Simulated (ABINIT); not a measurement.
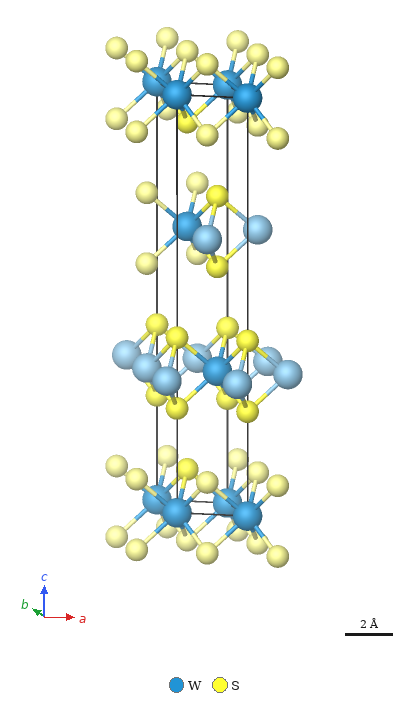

Figure 1. The input geometry (ball-and-stick view of the cell 3 times as large as that of the calculation, set on its symmetry axes, seen slightly off an axis; neighbours outside the cell are drawn fainter). An atom can appear more than once, as a periodic image. Near neighbours in the periodic cell (some may lie outside the picture): W has 6 S at 2.39 to 2.42 Å; S has 3 W at 2.39 to 2.42 Å.

**Single-point calculation, with input and output: WS2**

System: WS2 (R3m, 3 atoms in the cell).
Method: Kohn-Sham DFT of a periodic cell, PBEsol, PseudoDojo NC SR PBEsol v0.4.1 standard, no spin polarisation (ABINIT 10.8.3).

The structure derives from an entry of the Crystallography Open Database.

### Input file
```
# Pseudopotentials
pp_dirpath "./"
pseudos "W.upf, S.upf"

# Structure
acell 3*1.0
rprim
     2.9838775508     1.7227425073    11.6470120147
    -2.9838775508     1.7227425073    11.6470120147
     0.0000000000    -3.4454850143    11.6470120147
ntypat 2
znucl 74 16
natom 3
typat 1 2 2
xred
     0.0000000000     0.0000000000     0.0000000000
     0.5810000000     0.5810000000     0.5810000000
     0.7503000000     0.7503000000     0.7503000000

# Plane-wave basis
ecut 31.0

# k points
kptopt 1
ngkpt 8 8 8
nshiftk 1
shiftk 0.0 0.0 0.0

# Exchange and correlation
ixc -116133

# Bands and occupations
nband 17
occopt 3
tsmear 0.00183747

# SCF cycle
nstep 100
tolvrs 1.0e-10

# Output
iomode 3
prtwf 0
prteig 0
prtebands 0
prtden 1
prtvha 1
prtvclmb 1
prtpot 1
prtelf 1
```

Hardware: 1 thread of Arm Neoverse V2, 24 GiB of memory available, shared host.

Launched with:
```bash
abinit run.abi > log 2>&1
```

### The program's output
```
.Version 10.8.3 of ABINIT
 Symmetries : space group R3 m (#160); Bravais hR (rhombohedral)
================================================================================
 Values of the parameters that define the memory need of the present run
     intxc =       0    ionmov =       0      iscf =       7    lmnmax =       8
     lnmax =       8     mgfft =      64  mpssoang =       4    mqgrid =    3001
     natom =       3  nloc_mem =       1    nspden =       1   nspinor =       1
    nsppol =       1      nsym =       6    n1xccc =    2501    ntypat =       2
    occopt =       3   xclevel =       2
       mpw =        2985          nfft =      262144          nkpt =          65
================================================================================
================================================================================

--------------------------------------------------------------------------------
------------- Echo of variables that govern the present computation ------------
--------------------------------------------------------------------------------
 -outvars: echo values of preprocessed input variables --------
            acell      1.0000000000E+00  1.0000000000E+00  1.0000000000E+00 Bohr
              amu      1.83850000E+02  3.20660000E+01
             ecut      3.10000000E+01 Hartree
                       outvar_i_n : Printing only first  50 k-points.
              ixc     -116133
                       outvar_i_n : Printing only first  50 k-points.
         kptrlatt        8    0    0      0    8    0      0    0    8
          kptrlen      4.77420408E+01
            natom           3
            nband          17
            ngfft          64      64      64
             nkpt          65
            nstep         100
             nsym           6
           ntypat           2
                       prtocc : prtvol=0, do not print more k-points.
           occopt           3
        prtebands           0
           prteig           0
           prtelf           1
           prtpot           1
         prtvclmb           1
           prtvha           1
            prtwf           0
            rprim      2.9838775508E+00  1.7227425073E+00  1.1647012015E+01
                      -2.9838775508E+00  1.7227425073E+00  1.1647012015E+01
                       0.0000000000E+00 -3.4454850143E+00  1.1647012015E+01
          spgroup         160
           tolvrs      1.00000000E-10
           tsmear      1.83747000E-03 Hartree
            typat      1  2  2
                       outvars : Printing only first  50 k-points.
           xangst      0.0000000000E+00  0.0000000000E+00  0.0000000000E+00
                      -2.0166039631E-18  9.2235842316E-11  1.0742689993E+01
                      -9.6773893113E-17  1.1911257354E-10  1.3873046990E+01
            xcart      0.0000000000E+00  0.0000000000E+00  0.0000000000E+00
                      -3.8108291946E-18  1.7430048097E-10  2.0300741942E+01
                      -1.8287615412E-16  2.2509014214E-10  2.6216259344E+01
             xred      0.0000000000E+00  0.0000000000E+00  0.0000000000E+00
                       5.8100000000E-01  5.8100000000E-01  5.8100000000E-01
                       7.5030000000E-01  7.5030000000E-01  7.5030000000E-01
            znucl       74.00000   16.00000

================================================================================

 chkinp: Checking input parameters for consistency.

================================================================================
== DATASET  1 ==================================================================

--- !DatasetInfo
iteration_state: {dtset: 1, }
dimensions: {natom: 3, nkpt: 65, mband: 17, nsppol: 1, nspinor: 1, nspden: 1, mpw: 2985, }
cutoff_energies: {ecut:  31.0, pawecutdg:  -1.0, }
electrons: {nelect:   2.60000000E+01, charge:   0.00000000E+00, occopt:   3.00000000E+00, tsmear:   1.83747000E-03, }
meta: {optdriver: 0, ionmov: 0, optcell: 0, iscf: 7, paral_kgb: 0, }
...

 Real(R)+Recip(G) space primitive vectors, cartesian coordinates (Bohr,Bohr^-1):
 R(1)=  2.9838776  1.7227425 11.6470120  G(1)=  0.1675672  0.0967450  0.0286196
 R(2)= -2.9838776  1.7227425 11.6470120  G(2)= -0.1675672  0.0967450  0.0286196
 R(3)=  0.0000000 -3.4454850 11.6470120  G(3)=  0.0000000 -0.1934899  0.0286196
 Unit cell volume ucvol=  3.5922549E+02 bohr^3
 Angles (23,13,12)=  2.84426739E+01  2.84426739E+01  2.84426739E+01 degrees

 getcut: wavevector=  0.0000  0.0000  0.0000  ngfft=  64  64  64
         ecut(hartree)=     31.000   => boxcut(ratio)=   2.10245

--- Pseudopotential description ------------------------------------------------
- pspini: atom type   1  psp file is ./W.upf
12 -116133 3 -1 1396                          pspcod,pspxc,lmax,lloc,mmax
     nproj     2     2     2     2

- pspini: atom type   2  psp file is ./S.upf
12 -116133 2 -1 1146                          pspcod,pspxc,lmax,lloc,mmax
     nproj     2     2     2     0

   7.52712581E+02                                ecore*ucvol(ha*bohr**3)
--------------------------------------------------------------------------------

================================================================================

--- !BeginCycle
iteration_state: {dtset: 1, }
solver: {iscf: 7, nstep: 100, nline: 4, wfoptalg: 0, }
tolerances: {tolvrs: 1.00E-10, }
...

     iter   Etot(hartree)      deltaE(h)  residm     vres2
 ETOT  1  -97.899712200158    -9.790E+01 8.282E-02 3.527E+02
 ETOT  2  -97.916475834824    -1.676E-02 4.038E-02 1.916E+03
 ETOT  3  -97.964286120833    -4.781E-02 2.793E-02 2.832E+00
 ETOT  4  -97.964350665493    -6.454E-05 6.042E-03 5.800E+00
 ETOT  5  -97.964422984429    -7.232E-05 5.696E-03 3.270E-02
 ETOT  6  -97.964423648843    -6.644E-07 1.228E-03 6.038E-03
 ETOT  7  -97.964423744006    -9.516E-08 1.744E-03 4.359E-04
 ETOT  8  -97.964423751874    -7.868E-09 5.749E-04 5.588E-06
 ETOT  9  -97.964423751975    -1.014E-10 4.977E-04 2.824E-07
 ETOT 10  -97.964423751980    -4.377E-12 1.237E-03 3.458E-09
 ETOT 11  -97.964423751979     2.274E-13 6.832E-04 1.714E-10
 ETOT 12  -97.964423751978     1.108E-12 2.786E-03 1.652E-11

 At SCF step   12       vres2   =  1.65E-11 < tolvrs=  1.00E-10 =>converged.

 Compute ELF
--------------------------------------------------------------------------------

 Compute kinetic energy density

 Compute gradient of the electron density
 Electron Localization Function (ELF) [min:0;max:1]
)     Maximum=    9.4837E-01  at reduced coord.    0.7969    0.7969    0.7969
)     Minimum=    1.9268E-08  at reduced coord.    0.7500    0.7500    0.7500
   Integrated=    1.4183E+02

--------------------------------------------------------------------------------
 End of ELF section

 Cartesian components of stress tensor (hartree/bohr^3)
  sigma(1 1)=  3.41317473E-05  sigma(3 2)= -5.03746719E-14
  sigma(2 2)=  3.41317472E-05  sigma(3 1)=  0.00000000E+00
  sigma(3 3)= -7.25185889E-07  sigma(2 1)=  0.00000000E+00

--- !ResultsGS
iteration_state: {dtset: 1, }
comment   : Summary of ground state results
lattice_vectors:
- [  2.9838776,   1.7227425,  11.6470120, ]
- [ -2.9838776,   1.7227425,  11.6470120, ]
- [  0.0000000,  -3.4454850,  11.6470120, ]
lattice_lengths: [  12.14596,   12.14596,   12.14596, ]
lattice_angles: [ 28.443,  28.443,  28.443, ] # degrees, (23, 13, 12)
lattice_volume:   3.5922549E+02
convergence: {deltae:  1.108E-12, res2:  1.652E-11, residm:  2.786E-03, diffor: null, }
etotal    :  -9.79644238E+01
entropy   :   0.00000000E+00
fermie    :   3.65828346E-01
cartesian_stress_tensor: # hartree/bohr^3
- [  3.41317473E-05,   0.00000000E+00,   0.00000000E+00, ]
- [  0.00000000E+00,   3.41317472E-05,  -5.03746719E-14, ]
- [  0.00000000E+00,  -5.03746719E-14,  -7.25185889E-07, ]
pressure_GPa:  -6.6235E-01
xred      :
- [  0.0000E+00,   0.0000E+00,   0.0000E+00,  W]
- [  5.8100E-01,   5.8100E-01,   5.8100E-01,  S]
- [  7.5030E-01,   7.5030E-01,   7.5030E-01,  S]
cartesian_forces: # hartree/bohr
- [  1.49073044E-18,  -3.96515482E-19,  -1.16540075E-02, ]
- [ -2.64642086E-18,   3.80520348E-19,   7.06528071E-03, ]
- [  1.15569042E-18,   1.59951339E-20,   4.58872679E-03, ]
force_length_stats: {min:   4.58872679E-03, max:   1.16540075E-02, mean:   7.76933833E-03, }
...

 Integrated electronic density in atomic spheres:
 ------------------------------------------------
 Atom  Sphere_radius  Integrated_density
    1        2.00000         10.15690844
    2        2.00000          3.94086263
    3        2.00000          3.95819785
================================================================================

 ----iterations are completed or convergence reached----

 Mean square residual over all n,k,spin=   29.381E-07; max=  27.863E-04
 reduced coordinates (array xred) for    3 atoms
       0.000000000000      0.000000000000      0.000000000000
       0.581000000000      0.581000000000      0.581000000000
       0.750300000000      0.750300000000      0.750300000000
 rms dE/dt=  9.6698E-02; max dE/dt=  1.3573E-01; dE/dt below (all hartree)
    1       0.135734318779      0.135734318779      0.135734318779
    2      -0.082289455825     -0.082289455825     -0.082289455825
    3      -0.053445002621     -0.053445002621     -0.053445002621

 cartesian coordinates (angstrom) at end:
    1      0.00000000000000     0.00000000000000     0.00000000000000
    2     -0.00000000000000     0.00000000009224    10.74268999264117
    3     -0.00000000000000     0.00000000011911    13.87304699049685

 cartesian forces (hartree/bohr) at end:
    1      0.00000000000000    -0.00000000000000    -0.01165400749679
    2     -0.00000000000000     0.00000000000000     0.00706528070594
    3      0.00000000000000     0.00000000000000     0.00458872679085
 frms,max,avg= 4.7934040E-03 1.1654007E-02   0.000E+00  0.000E+00  3.997E-09 h/b

 cartesian forces (eV/Angstrom) at end:
    1      0.00000000000000    -0.00000000000000    -0.59927316027602
    2     -0.00000000000000     0.00000000000000     0.36331134144646
    3      0.00000000000000     0.00000000000000     0.23596181882957
 frms,max,avg= 2.4648674E-01 5.9927316E-01   0.000E+00  0.000E+00  2.055E-07 e/A
 length scales=  1.000000000000  1.000000000000  1.000000000000 bohr
              =  0.529177210544  0.529177210544  0.529177210544 angstroms
 Fermi (or HOMO) energy (hartree) =   0.36583   Average Vxc (hartree)=  -0.41674
 Eigenvalues (hartree) for nkpt=  65  k points:
 kpt#   1, nband= 17, wtk=  0.00195, kpt=  0.0000  0.0000  0.0000 (reduced coord)
  -2.39489   -1.08167   -1.07477   -1.07477   -0.22834   -0.15427    0.06452    0.21706
   0.21706    0.26325    0.26325    0.29009    0.30236    0.42758    0.42758    0.44090
   0.44090
      occupation numbers for kpt#   1
   2.00000    2.00000    2.00000    2.00000    2.00000    2.00000    2.00000    2.00000
   2.00000    2.00000    2.00000    2.00000    2.00000    0.00000    0.00000    0.00000
   0.00000
 prteigrs : prtvol=0 or 1, do not print more k-points.

--- !EnergyTerms
iteration_state     : {dtset: 1, }
comment             : Components of total free energy in Hartree
kinetic             :  2.81105327703427E+01
hartree             :  2.57508928008444E+01
xc                  : -2.28160563080247E+01
Ewald energy        : -5.99631140753819E+01
psp_core            :  2.09537633254901E+00
local_psp           : -8.68272469071731E+01
non_local_psp       :  1.56851916480859E+01
internal            : -9.79644237387577E+01
'-kT*entropy'       : -1.32206497119908E-08
total_energy        : -9.79644237519784E+01
total_energy_eV     : -2.66574777308004E+03
band_energy         : -9.06014204931486E+00
...

 Cartesian components of stress tensor (hartree/bohr^3)
  sigma(1 1)=  3.41317473E-05  sigma(3 2)= -5.03746719E-14
  sigma(2 2)=  3.41317472E-05  sigma(3 1)=  0.00000000E+00
  sigma(3 3)= -7.25185889E-07  sigma(2 1)=  0.00000000E+00

-Cartesian components of stress tensor (GPa)         [Pressure= -6.6235E-01 GPa]
- sigma(1 1)=  1.00419067E+00  sigma(3 2)= -1.48207402E-09
- sigma(2 2)=  1.00419067E+00  sigma(3 1)=  0.00000000E+00
- sigma(3 3)= -2.13357055E-02  sigma(2 1)=  0.00000000E+00

== END DATASET(S) ==============================================================
================================================================================

 -outvars: echo values of variables after computation  --------
            acell      1.0000000000E+00  1.0000000000E+00  1.0000000000E+00 Bohr
           etotal     -9.7964423752E+01
            fcart      1.4907304437E-18 -3.9651548160E-19 -1.1654007497E-02
                      -2.6464208624E-18  3.8052034767E-19  7.0652807059E-03
                       1.1556904187E-18  1.5995133933E-20  4.5887267909E-03
            rprim      2.9838775508E+00  1.7227425073E+00  1.1647012015E+01
                      -2.9838775508E+00  1.7227425073E+00  1.1647012015E+01
                       0.0000000000E+00 -3.4454850143E+00  1.1647012015E+01
           strten      3.4131747274E-05  3.4131747160E-05 -7.2518588872E-07
                      -5.0374671938E-14  0.0000000000E+00  0.0000000000E+00
           xangst      0.0000000000E+00  0.0000000000E+00  0.0000000000E+00
                      -2.0166039631E-18  9.2235842316E-11  1.0742689993E+01
                      -9.6773893113E-17  1.1911257354E-10  1.3873046990E+01
             xred      0.0000000000E+00  0.0000000000E+00  0.0000000000E+00
                       5.8100000000E-01  5.8100000000E-01  5.8100000000E-01
                       7.5030000000E-01  7.5030000000E-01  7.5030000000E-01
 Calculation completed.
```

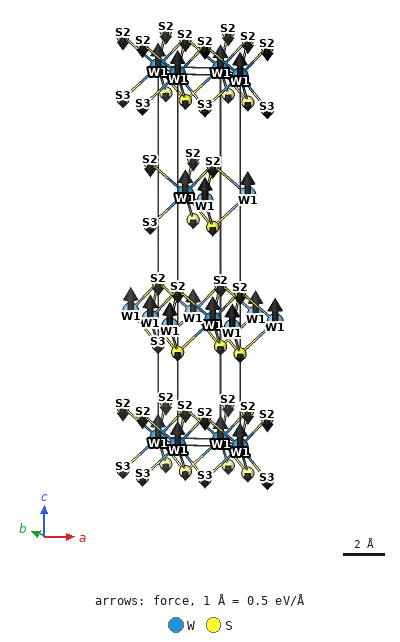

Figure 2. Forces on the atoms as black arrows (ball-and-stick view of the cell 3 times as large as that of the calculation, set on its symmetry axes, seen slightly off an axis; neighbours outside the cell are drawn fainter; atoms are numbered from 1 in the order of the input). The largest act on W1 (0.60 eV/Å); S2 (0.36 eV/Å); S3 (0.24 eV/Å). The geometry is not a stationary point of this energy.

### Results in brief

| quantity | value |
| --- | --- |
| outcome | converged |
| space group (tolerance 0.01 Å) | R3m (160) |
| electrons treated | 26 |
| free energy | −2665.7478 eV |
| Fermi energy | 9.955 eV |
| gap on the k-point mesh | 1.12 eV |
| pressure | −0.66 GPa |
| largest force (length of the vector) | 0.599 eV/Å |
| wall time | 4.8 min |
| peak memory | 0.19 GiB |

Points of doubt noted for this run: cutoff too low for stress. Spin–orbit coupling is left out, which matters for W.
